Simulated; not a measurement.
**Geometry relaxation, with input and output: Bi$_{2}$Pd (part 1 of 2)**

The run: geometry relaxation of Bi$_{2}$Pd (I4/mmm, 3 atoms in the cell). Method and program: DFT r2SCAN, scalar-relativistic, plane waves, PAW, no spin polarisation.

The structure derives from an entry of the Crystallography Open Database. It belongs to a series of runs on one base structure; here: volume 25.368 Å³/atom.

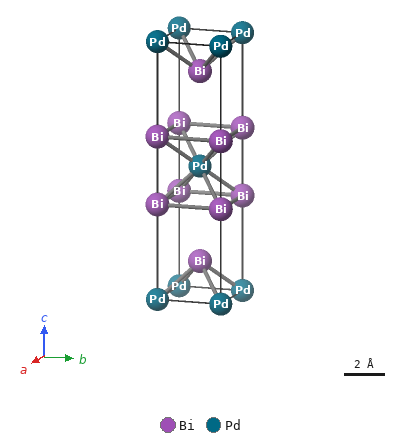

Fig. 1: The starting structure (ball-and-stick view of the cell 2 times as large as that of the calculation, set on its symmetry axes, seen slightly off an axis). An atom can appear more than once, as a periodic image.

The input:
```yaml
crystal:
  lattice:
    - [-1.6897757993, 1.6897757993, 6.6633101226]
    - [1.6897757993, -1.6897757993, 6.6633101226]
    - [1.6897757993, 1.6897757993, -6.6633101226]
  atoms:
    - { symbol: Bi, position: [0.3683499014, 0.3683499014, 0.0] }
    - { symbol: Bi, position: [0.6316500986, 0.6316500986, 0.0] }
    - { symbol: Pd, position: [0.0, 0.0, 0.0] }
basis:
  ecutwfc: 500
  ecutrho_ratio: 4
kpoints:
  mp_grid: { grid: [14, 14, 14] }
hamiltonian:
  xc: r2scan
scf:
  occupations: { method: gaussian, width: 0.05 }
output:
  forces: true
  stress: true
  eigenvalues: true
relax:
  f_tol: 0.01
  max_steps: 40
  cell: { stress_tol: 0.1, fix: [volume] }
```

Command:
```bash
dft run input.yaml --threads 4 --pin off --max-ram 7168MiB --backend cpu --events-out ev --progress --plain --runs-dir out
```

Log:
```
basis.fft_grid_basis auto: the FFT boxes are laid along the combinations [[1, 0, 1], [0, 1, 1], [0, 0, 1]] of the cell's own vectors, 3.380, 3.380 and 7.079 Å long. The dense box has 25×25×54 points. Along the cell's own vectors, as sized, it would have 54×54×54, 4.67 times as many. Of the 16 symmetry operations that the crystal satisfies within crystal.symmetry.tolerance (time reversal apart; of a slab, those that keep its plane) the dense box along the cell's own vectors carries 16, and the one as laid loses 12 of those. basis.fft_grid_basis: typed keeps the cell's own vectors: state it where this run's energies or levels are differenced outside the engine with another run's, or held beside a run that keeps those vectors.
Engine: dft, aarch64-unknown-linux-gnu
Pseudopotentials: kind: paw
Pseudopotential: Bi, paw, valence charge 15, recommended cutoff 500 eV (meta_gga), Bi.paw
Pseudopotential: Pd, paw, valence charge 18, recommended cutoff 500 eV (meta_gga), Pd.paw
Functional definition: r2SCAN
  parameter k0 = 0.174
  parameter k1 = 0.065
  parameter a1 = 4.9479
  exchange = r2scan_x(k0 = k0, k1 = k1, a1 = a1)
  correlation = r2scan_c
Crystal: 3 atoms, lattice volume = 76.104 Å³
Basis set: ecut = 500 eV, 1917 PW (Γ), FFT grids on a1+a3, a2+a3, a3, exchange–correlation on 100×100×216 points (64 copies of the dense FFT grid, shifted against one another)
Bands: 29, of which v1, the nominal top of the filled ones, is band 24 counted from 1 (23 counted from 0)
Symmetry: 16 space group operations
Space group: I4/mmm (ITA 139), of the structure as read, at distance tolerance 4.2e-5 Å
k-points: 244 of 2744
Non-local potential: Bi, projectors of the file, l = 0: 2, l = 1: 2, l = 2: 2, l = 3: 2
Non-local potential: Pd, projectors of the file, l = 0: 2, l = 1: 2, l = 2: 2, l = 3: 1
PAW form: soft (Blöchl's): semilocal exchange-correlation on the pseudo side does not see the compensation charge
PAW frozen core: Bi, regenerated for the run's functional (the file was generated under x = pbe(κ = 0.804, μ = 0.2195149727645171), c = pbe(β = 0.06672455060314922))
PAW frozen core: Pd, regenerated for the run's functional (the file was generated under x = pbe(κ = 0.804, μ = 0.2195149727645171), c = pbe(β = 0.06672455060314922))
PAW one-centre angular grid: Bi, 590 points (default); XC on 160 Gauss nodes
PAW one-centre angular grid: Pd, 590 points (default); XC on 160 Gauss nodes
Initial density: superposition of atomic densities (neutral atoms: chi_scale 0, normalization atom), corrected by the library's trained network
Initial wavefunctions: pseudopotential atomic-orbital guess
Functional: x = r2scan, c = r2scan; τ floored in thin density (d = 2e-4 eV/Å³)
SCF iter   1: F=—  HF=-31808.297602 eV  |F-HF|=—  |Δ(HF+E_count)|=         —  Δρ=7.84e-3  dr2=4.02e-2  dr2_τ=9.45e-3  ethr=1.77e-3  ⟨swp⟩=6.9  Hψ=30272  notcnv=0
preconditioner: auto → Kerker (q_TF=auto, 2.527 Å⁻¹)  [metal: Δε(μ)=0.005 eV  Ē_g=17.983 eV  σ=0.050 eV  W_gap=0.06  n_scr=20 (ndim 8)  ℏωp=26.9 eV  f_vac=0.000  D(μ)=1.72/eV (n_scr^D=12)]
SCF iter   2: F=—  HF=-31808.312753 eV  |F-HF|=—  |Δ(HF+E_count)|=   1.52e-2  Δρ=4.05e-3  dr2=6.90e-3  dr2_τ=8.92e-4  ethr=8.38e-5  ⟨swp⟩=2.0  Hψ=11716  notcnv=0  defer=221
SCF iter   3: F=—  HF=-31808.313168 eV  |F-HF|=—  |Δ(HF+E_count)|=   4.15e-4  Δρ=1.89e-3  dr2=2.48e-3  dr2_τ=8.93e-5  ethr=1.44e-5  ⟨swp⟩=2.9  Hψ=12860  notcnv=0  defer=221
SCF iter   4: F=—  HF=-31808.313357 eV  |F-HF|=—  |Δ(HF+E_count)|=   1.89e-4  Δρ=4.31e-4  dr2=2.36e-4  dr2_τ=5.23e-6  ethr=5.17e-6  ⟨swp⟩=2.1  Hψ=9510  notcnv=0  defer=221
SCF iter   5: F=—  HF=-31808.313425 eV  |F-HF|=—  |Δ(HF+E_count)|=   6.74e-5  Δρ=1.68e-4  dr2=2.82e-5  dr2_τ=6.05e-7  ethr=4.93e-7  ⟨swp⟩=2.0  Hψ=9278  notcnv=0  defer=221
SCF iter   6: F=—  HF=-31808.313433 eV  |F-HF|=—  |Δ(HF+E_count)|=   8.50e-6  Δρ=4.54e-5  dr2=3.09e-6  dr2_τ=8.80e-8  ethr=5.88e-8  ⟨swp⟩=2.0  Hψ=9274  notcnv=0  defer=221
SCF iter   7: F=—  HF=-31808.313434 eV  |F-HF|=—  |Δ(HF+E_count)|=   5.96e-7  Δρ=1.44e-5  dr2=4.59e-7  dr2_τ=4.46e-9  ethr=6.44e-9  ⟨swp⟩=2.0  Hψ=9282  notcnv=0  defer=221
SCF iter   8: F=-31808.313434 eV  HF=-31808.313434 eV  |F-HF|=1.11e-8  |Δ(HF+E_count)|=   7.48e-8  Δρ=3.55e-6  dr2=2.90e-8  dr2_τ=1.22e-10  ethr=2.08e-10  ⟨swp⟩=8.9  Hψ=33851  notcnv=0
SCF 1 converged in 8 iterations: F = -31808.313434 eV  dr2 = 2.90e-8
  greatest PAW one-centre occupation: 1.003 electrons in one spin orbital (limit 2), on the Pd atom at site 2 (counted from 0), in its partial waves of l = 0
relax step   1: F+E_penalty+E_count = -31808.31343403 eV  Δ(F+E_penalty+E_count) = +0.000e0 eV  max|allowed force component| = 5.086e-2 eV/Å  Δτ_max = 0.0000 Å  P = +0.124 GPa  Ω = 76.104 Å³  fix = [volume]  reactions: volume +0.124 GPa  (8 SCF iters, dr2 threshold 1.00e-7 eV, accepted)
Initial density: handed on by an earlier stage of this run
Initial wavefunctions: those handed on with the density
iter 1 solved again at ethr=2.06e-6 eV; its pass at ethr=3.10e-3 eV (dr2=9.90e-4 eV) is discarded
SCF iter   1: F=—  HF=-31808.293748 eV  |F-HF|=—  |Δ(HF+E_count)|=         —  Δρ=1.02e-3  dr2=9.52e-4  dr2_τ=2.25e-2  ethr=2.06e-6  ⟨swp⟩=2.8  Hψ=36639  notcnv=0
preconditioner: auto → Kerker (q_TF=auto, 2.527 Å⁻¹)  [metal: Δε(μ)=0.008 eV  Ē_g=17.904 eV  σ=0.050 eV  W_gap=0.08  n_scr=20 (ndim 8)  ℏωp=26.9 eV  f_vac=0.000  D(μ)=1.55/eV (n_scr^D=12)]
SCF iter   2: F=—  HF=-31808.313455 eV  |F-HF|=—  |Δ(HF+E_count)|=   1.97e-2  Δρ=5.41e-4  dr2=1.90e-4  dr2_τ=2.47e-5  ethr=1.98e-6  ⟨swp⟩=2.0  Hψ=13018  notcnv=0
SCF iter   3: F=—  HF=-31808.313472 eV  |F-HF|=—  |Δ(HF+E_count)|=   1.67e-5  Δρ=3.43e-4  dr2=6.32e-5  dr2_τ=2.58e-6  ethr=3.96e-7  ⟨swp⟩=2.1  Hψ=7949  notcnv=0
SCF iter   4: F=—  HF=-31808.313493 eV  |F-HF|=—  |Δ(HF+E_count)|=   2.08e-5  Δρ=9.05e-5  dr2=2.67e-5  dr2_τ=9.46e-7  ethr=1.32e-7  ⟨swp⟩=2.4  Hψ=11716  notcnv=0
SCF iter   5: F=—  HF=-31808.313492 eV  |F-HF|=—  |Δ(HF+E_count)|=   1.11e-6  Δρ=6.94e-5  dr2=9.81e-6  dr2_τ=1.12e-7  ethr=5.56e-8  ⟨swp⟩=1.4  Hψ=7246  notcnv=0
SCF iter   6: F=—  HF=-31808.313491 eV  |F-HF|=—  |Δ(HF+E_count)|=   7.19e-7  Δρ=2.10e-5  dr2=1.42e-6  dr2_τ=5.13e-9  ethr=2.04e-8  ⟨swp⟩=2.1  Hψ=8906  notcnv=0
SCF iter   7: F=-31808.313491 eV  HF=-31808.313491 eV  |F-HF|=5.61e-8  |Δ(HF+E_count)|=   1.67e-7  Δρ=7.92e-6  dr2=1.12e-7  dr2_τ=8.27e-10  ethr=3.37e-10  ⟨swp⟩=3.9  Hψ=29042  notcnv=0
SCF 2 converged in 7 iterations: F = -31808.313491 eV  dr2 = 1.12e-7
relax step   2: F+E_penalty+E_count = -31808.31349077 eV  Δ(F+E_penalty+E_count) = -5.674e-5 eV  max|allowed force component| = 5.124e-2 eV/Å  Δτ_max = 0.0192 Å  P = -0.435 GPa  Ω = 76.104 Å³  energy of the carried Pulay correction = +2.830e-17 eV  fix = [volume]  reactions: volume -0.435 GPa  (7 SCF iters, dr2 threshold 1.62e-7 eV, accepted)
iter 1 solved again at ethr=3.92e-7 eV; its pass at ethr=3.10e-3 eV (dr2=1.88e-4 eV) is discarded
SCF iter   1: F=—  HF=-31808.309338 eV  |F-HF|=—  |Δ(HF+E_count)|=         —  Δρ=4.64e-4  dr2=1.92e-4  dr2_τ=4.91e-3  ethr=3.92e-7  ⟨swp⟩=3.6  Hψ=37171  notcnv=0
preconditioner: auto → Kerker (q_TF=auto, 2.527 Å⁻¹)  [metal: Δε(μ)=0.008 eV  Ē_g=17.915 eV  σ=0.050 eV  W_gap=0.09  n_scr=20 (ndim 8)  ℏωp=26.9 eV  f_vac=0.000  D(μ)=1.64/eV (n_scr^D=12)]
SCF iter   2: F=—  HF=-31808.313945 eV  |F-HF|=—  |Δ(HF+E_count)|=   4.61e-3  Δρ=2.35e-4  dr2=2.61e-5  dr2_τ=3.07e-6  ethr=3.92e-7  ⟨swp⟩=2.1  Hψ=11975  notcnv=0
SCF iter   3: F=—  HF=-31808.313951 eV  |F-HF|=—  |Δ(HF+E_count)|=   6.76e-6  Δρ=1.55e-4  dr2=1.13e-5  dr2_τ=5.35e-7  ethr=5.44e-8  ⟨swp⟩=2.3  Hψ=8788  notcnv=0
SCF iter   4: F=—  HF=-31808.313957 eV  |F-HF|=—  |Δ(HF+E_count)|=   5.51e-6  Δρ=4.97e-5  dr2=6.15e-6  dr2_τ=2.53e-7  ethr=2.36e-8  ⟨swp⟩=2.1  Hψ=11538  notcnv=0
SCF iter   5: F=—  HF=-31808.313956 eV  |F-HF|=—  |Δ(HF+E_count)|=   3.84e-7  Δρ=2.95e-5  dr2=1.96e-6  dr2_τ=1.50e-8  ethr=1.28e-8  ⟨swp⟩=1.5  Hψ=7285  notcnv=0
SCF iter   6: F=—  HF=-31808.313956 eV  |F-HF|=—  |Δ(HF+E_count)|=   1.29e-7  Δρ=7.81e-6  dr2=2.56e-7  dr2_τ=1.36e-9  ethr=4.09e-9  ⟨swp⟩=2.2  Hψ=8790  notcnv=0
SCF iter   7: F=-31808.313956 eV  HF=-31808.313956 eV  |F-HF|=1.55e-8  |Δ(HF+E_count)|=   3.29e-8  Δρ=3.60e-6  dr2=2.82e-8  dr2_τ=2.10e-10  ethr=3.42e-10  ⟨swp⟩=5.0  Hψ=24768  notcnv=0
SCF 3 converged in 7 iterations: F = -31808.313956 eV  dr2 = 2.82e-8
relax step   3: F+E_penalty+E_count = -31808.31395623 eV  Δ(F+E_penalty+E_count) = -4.655e-4 eV  max|allowed force component| = 2.023e-3 eV/Å  Δτ_max = 0.0090 Å  P = -0.182 GPa  Ω = 76.104 Å³  energy of the carried Pulay correction = +4.245e-17 eV  fix = [volume]  reactions: volume -0.182 GPa  (7 SCF iters, dr2 threshold 1.64e-7 eV, accepted)
Initial wavefunctions: pseudopotential atomic-orbital guess (no wavefunctions were taken with the density)
iter 1 solved again at ethr=6.02e-8 eV; its pass at ethr=3.10e-3 eV (dr2=2.89e-5 eV) is discarded
SCF iter   1: F=—  HF=-31808.313842 eV  |F-HF|=—  |Δ(HF+E_count)|=         —  Δρ=1.23e-4  dr2=2.28e-7  dr2_τ=2.77e-8  ethr=6.02e-8  ⟨swp⟩=4.1  Hψ=51868  notcnv=0
preconditioner: auto → Kerker (q_TF=auto, 2.527 Å⁻¹)  [metal: Δε(μ)=0.007 eV  Ē_g=17.916 eV  σ=0.050 eV  W_gap=0.08  n_scr=20 (ndim 8)  ℏωp=26.9 eV  f_vac=0.000  D(μ)=1.64/eV (n_scr^D=12)]
SCF iter   2: F=—  HF=-31808.313927 eV  |F-HF|=—  |Δ(HF+E_count)|=   8.47e-5  Δρ=6.24e-5  dr2=6.60e-8  dr2_τ=7.29e-7  ethr=4.75e-10  ⟨swp⟩=2.0  Hψ=12600  notcnv=0
SCF iter   3: F=—  HF=-31808.313964 eV  |F-HF|=—  |Δ(HF+E_count)|=   3.69e-5  Δρ=1.41e-6  dr2=2.90e-9  dr2_τ=1.36e-10  ethr=1.38e-10  ⟨swp⟩=2.0  Hψ=10432  notcnv=0
SCF iter   4: F=—  HF=-31808.313964 eV  |F-HF|=—  |Δ(HF+E_count)|=  8.62e-10  Δρ=1.45e-6  dr2=2.93e-9  dr2_τ=1.80e-10  ethr=6.05e-12  ⟨swp⟩=2.0  Hψ=11314  notcnv=0
SCF iter   5: F=—  HF=-31808.313964 eV  |F-HF|=—  |Δ(HF+E_count)|=  1.13e-10  Δρ=3.21e-7  dr2=2.79e-10  dr2_τ=1.36e-11  ethr=6.05e-12  ⟨swp⟩=2.0  Hψ=8705  notcnv=0
SCF iter   6: F=-31808.313964 eV  HF=-31808.313964 eV  |F-HF|=1.82e-11  |Δ(HF+E_count)|=  2.07e-10  Δρ=1.57e-7  dr2=4.46e-11  dr2_τ=9.98e-13  ethr=1.00e-12  ⟨swp⟩=5.3  Hψ=27089  notcnv=0
SCF 4 converged in 6 iterations: F = -31808.313964 eV  dr2 = 4.46e-11
relax step   4: F+E_penalty+E_count = -31808.31396372 eV  Δ(F+E_penalty+E_count) = -7.494e-6 eV  max|allowed force component| = 2.066e-3 eV/Å  Δτ_max = 0.0000 Å  P = -0.182 GPa  Ω = 76.104 Å³  fix = [volume]  reactions: volume -0.182 GPa  stress off target by 3.01e-2 GPa on what of the cell is left free  SCF on the basis re-selected at this cell (its energy is not comparable with the rows above)  (6 SCF iters)
```

Run time: the r2SCAN fixed-volume relaxation behind this (3 atoms in its input) took 62 s of wall time on 4 threads of Arm Neoverse V2, with a peak memory of 0.92 GiB. The host was shared with other jobs. The program was a development build.
